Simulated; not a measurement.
# Si12C13O: single-point calculation (part 1 of 2)

The run: single-point calculation of Si12C13O (slab, 26 atoms in the cell). Method and program: DFT PBE, scalar-relativistic, plane waves, PAW, PAW set soft_1, no spin polarisation.

The structure derives from an entry of the Crystallography Open Database. Figures and captions count atoms from 1; the log counts them from 0 in places.

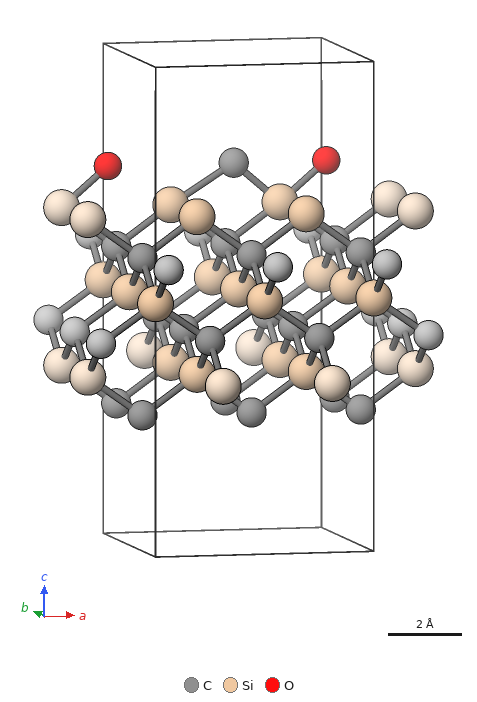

**Figure 1.** The structure (ball-and-stick view of the cell of the calculation, with the vacuum cut short, seen slightly off an axis; neighbours outside the cell are drawn fainter). An atom can appear more than once, as a periodic image.

The input:
```yaml
crystal:
  lattice:
    - [6.1934779796, 0.0, 0.0]
    - [0.0, 6.1934779796, 0.0]
    - [0.0, 0.0, 23.4699133999]
  atoms:
    - { symbol: C, position: [0.0, 0.25, 0.1704309655] }
    - { symbol: C, position: [0.0, 0.75, 0.1704309655] }
    - { symbol: C, position: [0.5, 0.25, 0.1704309655] }
    - { symbol: C, position: [0.5, 0.75, 0.1704309655] }
    - { symbol: Si, position: [0.25, 0.25, 0.2170805867] }
    - { symbol: Si, position: [0.25, 0.75, 0.2170805867] }
    - { symbol: Si, position: [0.75, 0.25, 0.2170805867] }
    - { symbol: Si, position: [0.75, 0.75, 0.2170805867] }
    - { symbol: C, position: [0.25, 0.0, 0.2637302078] }
    - { symbol: C, position: [0.25, 0.5, 0.2637302078] }
    - { symbol: C, position: [0.75, 0.0, 0.2637302078] }
    - { symbol: C, position: [0.75, 0.5, 0.2637302078] }
    - { symbol: Si, position: [0.0, 0.0, 0.3093160655] }
    - { symbol: Si, position: [0.0, 0.5, 0.3093160655] }
    - { symbol: Si, position: [0.5, 0.0, 0.3093160655] }
    - { symbol: Si, position: [0.5, 0.5, 0.3093160655] }
    - { symbol: C, position: [0.0, 0.25, 0.3562061165] }
    - { symbol: C, position: [0.0, 0.75, 0.3562061165] }
    - { symbol: C, position: [0.5, 0.25, 0.3562061165] }
    - { symbol: C, position: [0.5, 0.75, 0.3562061165] }
    - { symbol: Si, position: [0.25, 0.25, 0.4034916209] }
    - { symbol: Si, position: [0.25, 0.75, 0.4034916209] }
    - { symbol: Si, position: [0.75, 0.25, 0.4034916209] }
    - { symbol: Si, position: [0.75, 0.75, 0.4034916209] }
    - { symbol: C, position: [0.5380835285, 0.75, 0.4512122912] }
    - { symbol: O, position: [0.9619164715, 0.75, 0.4512122912] }
basis:
  ecutwfc: 420
kpoints:
  mp_grid: { grid: [5, 5, 1] }
hamiltonian:
  xc: pbe
  pseudopotentials: { kind: paw, paw: { folder: soft_1 } }
scf:
  occupations: { method: gaussian, width: 0.05 }
output:
  forces: true
  eigenvalues: true
  write_density: true
  write_potential: true
  elf: true
  volumetric_format: npy
efield:
  axis: 3
  dipole_correction: true
  ramp_width: 0.04
```

Run as:
```bash
dft run input.yaml --threads 2 --pin off --max-ram 6144MiB --backend cpu --events-out ev --progress --plain --runs-dir out
```

Output:
```
Engine: dft, aarch64-unknown-linux-gnu
Pseudopotentials: kind: paw
Pseudopotential: C, paw, valence charge 4, recommended cutoff 420 eV (normal), [file]
Pseudopotential: Si, paw, valence charge 4, recommended cutoff 420 eV (normal), [file]
Pseudopotential: O, paw, valence charge 6, recommended cutoff 420 eV (normal), [file]
Functional definition: PBE
  parameter kappa = 0.804
  parameter beta = 0.06672455060314922
  exchange = pbe_x(kappa = kappa, mu = beta*pi^2/3)
  correlation = pbe_c(beta = beta)
Crystal: 26 atoms, lattice volume = 900.286 Å³
Basis set: ecut = 420 eV, 17611 PW (Γ), exchange–correlation on 90×90×320 points (8 copies of the dense FFT grid, shifted against one another)
Bands: 79, of which v1, the nominal top of the filled ones, is band 53 counted from 1 (52 counted from 0)
Symmetry: 2 space group operations
Space group: Pm (ITA 6), of the structure as read, at distance tolerance 9.7e-5 Å
k-points: 9 of 25 (time reversal used)
Non-local potential: C, projectors of the file, l = 0: 2, l = 1: 2, l = 2: 1
Non-local potential: Si, projectors of the file, l = 0: 2, l = 1: 2, l = 2: 1
Non-local potential: O, projectors of the file, l = 0: 2, l = 1: 2, l = 2: 1
PAW form: soft (Blöchl's): semilocal exchange-correlation on the pseudo side does not see the compensation charge
PAW one-centre angular grid: C, 110 points (default); XC on 64 Gauss nodes
PAW one-centre angular grid: Si, 110 points (default); XC on 64 Gauss nodes
PAW one-centre angular grid: O, 110 points (default); XC on 64 Gauss nodes
Initial density: superposition of atomic densities (neutral atoms: chi_scale 0, normalization atom)
Initial wavefunctions: pseudopotential atomic-orbital guess
Functional: x = pbe(κ = 0.804, μ = 0.2195149727645171), c = pbe(β = 0.06672455060314922)
SCF iter   1: F=—  HF=-11456.112465 eV  |F-HF|=—  |Δ(HF+E_count)|=         —  Δρ=8.19e-2  dr2=1.75e2  ethr=3.10e-3  p=0.000 e·Å  D=1.41e-7 V/Å  ΔV_dip=-0.00 eV  dr2_dipole=3.92e1  V_vac-E_F(+/−)=8.22/8.22 eV  ⟨swp⟩=8.3  Hψ=4040  notcnv=0  defer=84
efield: sawtooth ramp at fractional position 0.7908 (placed from the atoms, in the widest stretch of the axis that holds none; the zero of the levels goes with the place), width 0.0400; the density the first Hamiltonian is built on has a dipole p = 0.000 e·Å; the dipole correction subtracts the counter field D = 1.41e-7 V/Å, which shifts the + side's vacuum level by -0.00 eV against the − side's; the planar-averaged density in the ramp window peaks in size at 1.7e-7 e/Å³
preconditioner: auto → LDOS  [metal: Δε(μ)=0.046 eV  Ē_g=10.970 eV  σ=0.050 eV  W_gap=0.41  n_scr=102 (ndim 8)  ℏωp=12.7 eV  f_vac=0.586  D(μ)=7.36/eV (n_scr^D=28)  β→1.0]
SCF iter   2: F=—  HF=-11478.388496 eV  |F-HF|=—  |Δ(HF+E_count)|=    2.23e1  Δρ=1.33e-1  dr2=2.69e2  ethr=3.10e-3  p=0.608 e·Å  D=1.22e-1 V/Å  ΔV_dip=-2.87 eV  dr2_dipole=7.27e0  V_vac-E_F(+/−)=4.40/7.27 eV  ⟨swp⟩=6.0  Hψ=2344  notcnv=0  defer=169
SCF iter   3: F=—  HF=-11437.199475 eV  |F-HF|=—  |Δ(HF+E_count)|=    4.12e1  Δρ=2.80e-2  dr2=2.27e1  ethr=3.10e-3  p=0.537 e·Å  D=1.08e-1 V/Å  ΔV_dip=-2.53 eV  dr2_dipole=7.42e0  V_vac-E_F(+/−)=5.21/7.75 eV  ⟨swp⟩=3.7  Hψ=1949  notcnv=0  defer=157
SCF iter   4: F=—  HF=-11435.012488 eV  |F-HF|=—  |Δ(HF+E_count)|=    2.19e0  Δρ=8.67e-3  dr2=1.27e0  ethr=3.10e-3  p=0.305 e·Å  D=6.14e-2 V/Å  ΔV_dip=-1.44 eV  dr2_dipole=3.64e-2  V_vac-E_F(+/−)=6.26/7.70 eV  ⟨swp⟩=3.2  Hψ=1290  notcnv=0  defer=155
SCF iter   5: F=—  HF=-11434.895339 eV  |F-HF|=—  |Δ(HF+E_count)|=   1.17e-1  Δρ=4.01e-3  dr2=3.09e-1  ethr=1.20e-3  p=0.301 e·Å  D=6.06e-2 V/Å  ΔV_dip=-1.42 eV  dr2_dipole=6.27e-2  V_vac-E_F(+/−)=6.16/7.58 eV  ⟨swp⟩=2.4  Hψ=821  notcnv=0  defer=155
SCF iter   6: F=—  HF=-11434.874059 eV  |F-HF|=—  |Δ(HF+E_count)|=   2.13e-2  Δρ=1.96e-3  dr2=2.19e-1  ethr=2.91e-4  p=0.251 e·Å  D=5.05e-2 V/Å  ΔV_dip=-1.18 eV  dr2_dipole=4.66e-2  V_vac-E_F(+/−)=6.29/7.47 eV  ⟨swp⟩=2.8  Hψ=1031  notcnv=0  defer=155
SCF iter   7: F=—  HF=-11434.866268 eV  |F-HF|=—  |Δ(HF+E_count)|=   7.79e-3  Δρ=1.17e-3  dr2=5.00e-2  ethr=2.07e-4  p=0.243 e·Å  D=4.89e-2 V/Å  ΔV_dip=-1.15 eV  dr2_dipole=4.63e-3  V_vac-E_F(+/−)=6.28/7.43 eV  ⟨swp⟩=1.0  Hψ=584  notcnv=0  defer=155
SCF iter   8: F=—  HF=-11434.862679 eV  |F-HF|=—  |Δ(HF+E_count)|=   3.59e-3  Δρ=6.65e-4  dr2=1.29e-2  ethr=4.72e-5  p=0.234 e·Å  D=4.71e-2 V/Å  ΔV_dip=-1.11 eV  dr2_dipole=2.54e-3  V_vac-E_F(+/−)=6.26/7.37 eV  ⟨swp⟩=2.4  Hψ=848  notcnv=0  defer=155
SCF iter   9: F=—  HF=-11434.862128 eV  |F-HF|=—  |Δ(HF+E_count)|=   5.50e-4  Δρ=3.98e-4  dr2=5.10e-3  ethr=1.21e-5  p=0.230 e·Å  D=4.62e-2 V/Å  ΔV_dip=-1.08 eV  dr2_dipole=1.43e-3  V_vac-E_F(+/−)=6.26/7.35 eV  ⟨swp⟩=1.3  Hψ=689  notcnv=0  defer=155
SCF iter  10: F=—  HF=-11434.861868 eV  |F-HF|=—  |Δ(HF+E_count)|=   2.60e-4  Δρ=2.48e-4  dr2=1.45e-3  ethr=4.81e-6  p=0.224 e·Å  D=4.51e-2 V/Å  ΔV_dip=-1.06 eV  dr2_dipole=1.45e-4  V_vac-E_F(+/−)=6.27/7.33 eV  ⟨swp⟩=1.9  Hψ=724  notcnv=0  defer=155
SCF iter  11: F=—  HF=-11434.861793 eV  |F-HF|=—  |Δ(HF+E_count)|=   7.51e-5  Δρ=1.10e-4  dr2=2.78e-4  ethr=1.37e-6  p=0.222 e·Å  D=4.46e-2 V/Å  ΔV_dip=-1.05 eV  dr2_dipole=2.75e-5  V_vac-E_F(+/−)=6.27/7.32 eV  ⟨swp⟩=1.9  Hψ=780  notcnv=0  defer=155
SCF iter  12: F=—  HF=-11434.861842 eV  |F-HF|=—  |Δ(HF+E_count)|=   4.88e-5  Δρ=5.56e-5  dr2=6.59e-5  ethr=2.62e-7  p=0.222 e·Å  D=4.47e-2 V/Å  ΔV_dip=-1.05 eV  dr2_dipole=4.83e-7  V_vac-E_F(+/−)=6.27/7.32 eV  ⟨swp⟩=2.1  Hψ=897  notcnv=0  defer=155
SCF iter  13: F=—  HF=-11434.861852 eV  |F-HF|=—  |Δ(HF+E_count)|=   9.71e-6  Δρ=2.82e-5  dr2=1.79e-5  ethr=6.22e-8  p=0.223 e·Å  D=4.47e-2 V/Å  ΔV_dip=-1.05 eV  dr2_dipole=1.62e-7  V_vac-E_F(+/−)=6.27/7.32 eV  ⟨swp⟩=1.6  Hψ=758  notcnv=0  defer=155
SCF iter  14: F=—  HF=-11434.861853 eV  |F-HF|=—  |Δ(HF+E_count)|=   7.09e-7  Δρ=1.09e-5  dr2=3.05e-6  ethr=1.68e-8  p=0.223 e·Å  D=4.48e-2 V/Å  ΔV_dip=-1.05 eV  dr2_dipole=1.68e-7  V_vac-E_F(+/−)=6.27/7.32 eV  ⟨swp⟩=2.1  Hψ=970  notcnv=0  defer=155
SCF iter  15: F=—  HF=-11434.861853 eV  |F-HF|=—  |Δ(HF+E_count)|=   8.51e-7  Δρ=5.03e-6  dr2=5.46e-7  ethr=2.88e-9  p=0.223 e·Å  D=4.48e-2 V/Å  ΔV_dip=-1.05 eV  dr2_dipole=2.88e-8  V_vac-E_F(+/−)=6.27/7.32 eV  ⟨swp⟩=2.8  Hψ=933  notcnv=0  defer=155
SCF iter  16: F=-11434.861854 eV  HF=-11434.861854 eV  |F-HF|=5.25e-8  |Δ(HF+E_count)|=   1.48e-7  Δρ=2.06e-6  dr2=7.92e-8  ethr=9.43e-11  p=0.223 e·Å  D=4.48e-2 V/Å  ΔV_dip=-1.05 eV  dr2_dipole=1.51e-9  V_vac-E_F(+/−)=6.27/7.32 eV  ⟨swp⟩=30.6  Hψ=9449  notcnv=0
SCF 1 converged in 16 iterations: F = -11434.861854 eV  dr2 = 7.92e-8
  greatest PAW one-centre occupation: 0.872 electrons in one spin orbital (limit 2), on the O atom at site 25 (counted from 0), in its partial waves of l = 0
```

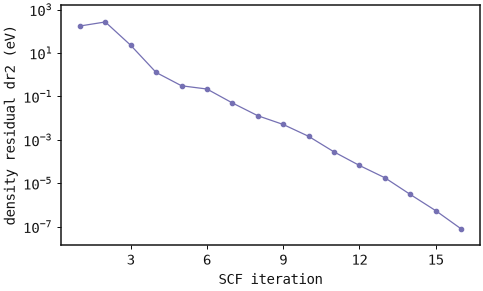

**Figure 2.** Convergence of the self-consistent field: density residual dr2 against the SCF iteration. The residual falls almost steadily, with no more than small rises.

```
WARN: The output density's exchange-correlation potential varies sharply where the density is thin. Do not read a vacuum level from v_tot or v_xc, or from such a field of the output density. On a cell that repeats whose density bears no net charge and no dipole along the vacuum's axis use v_es (v_loc + v_h of the components); under efield.dipole_correction with no amplitude use v_es + v_field, which holds any external_charges[].barrier, or the levels of the report's work_function block, which leave it out; under a non-zero efield.amplitude the vacuum is tilted and has no level; on a cell that repeats and bears such a dipole with no correction it is tilted too, and efield.dipole_correction with no amplitude gives each side of its ramp a level where efield: is served; in a cell that repeats whose density bears a net charge (total_charge, or a fill off its count) it is curved and has none; of a slab under crystal.periodic whose density bears no net charge use v_es, which has a level on each side, short of where the two are joined; of another it falls or rises all the way out and has none; of a slab beside external_charges read slab_vacuum_level instead, which it has where they leave it neutral. The grid or the basis barely resolves most such structure, and the values can differ between equally converged runs; as a rule a tighter scf.convergence.dr2_threshold does not remove it. Where the density itself ripples (under the LDA too) a higher basis.ecutwfc lessens it. The files hold the spikes' plane waves up to the density's cutoff. Files: v_tot_of_output_density and the like, and their columns of v_z.tsv (output.write_potential); v_xc_of_output_density and the like, and their columns of v_comp_z.tsv (output.write_potential_components). Measured: with its Gaussian average of σ = 0.25 Å subtracted twice, the exchange-correlation potential is over 0.1 eV at 3 of the grid points where the equally averaged density (valence and model cores) is under 1e-3 e/Å³, and 0.118 eV at the most among them, at an averaged density of 1.2e-7 e/Å³. The input density's (outcome.potential() and, of a run that writes arrays, v_tot and v_xc) is over 0.1 eV, so measured, at 39 points of its own thin density, 0.125 eV at the most. See output.write_potential in the manual, Limitations
SCF converged after 16 iterations
Free energy (F): -11434.861854 eV
Harris-Foulkes:  -11434.861854 eV  (|F-HF|=5.25e-8)
Internal energy: -11434.836809 eV  (E = F + TS)
E sigma→0 (E₀):  -11434.849331 eV
Entropy (-TS):   -0.025045 eV (-0.963 meV/atom)
Fermi energy:    -1.851469 eV
Dipole field:    D = 0.044765 V/Å  (p = 0.222721 e·Å, saw-weighted, corrected)
Work function:   Φ+ = 6.2687 eV   Φ− = 7.3193 eV
Levels:          The Fermi level and band energies are counted from a zero that moves with the ramp; work functions are not
```

Cost: the PBE single point behind this (26 atoms in its input) took 2.1 min of wall time on 2 threads of Arm Neoverse N1, with a peak memory of 1.4 GiB. The host was shared with other jobs. The program was a development build.
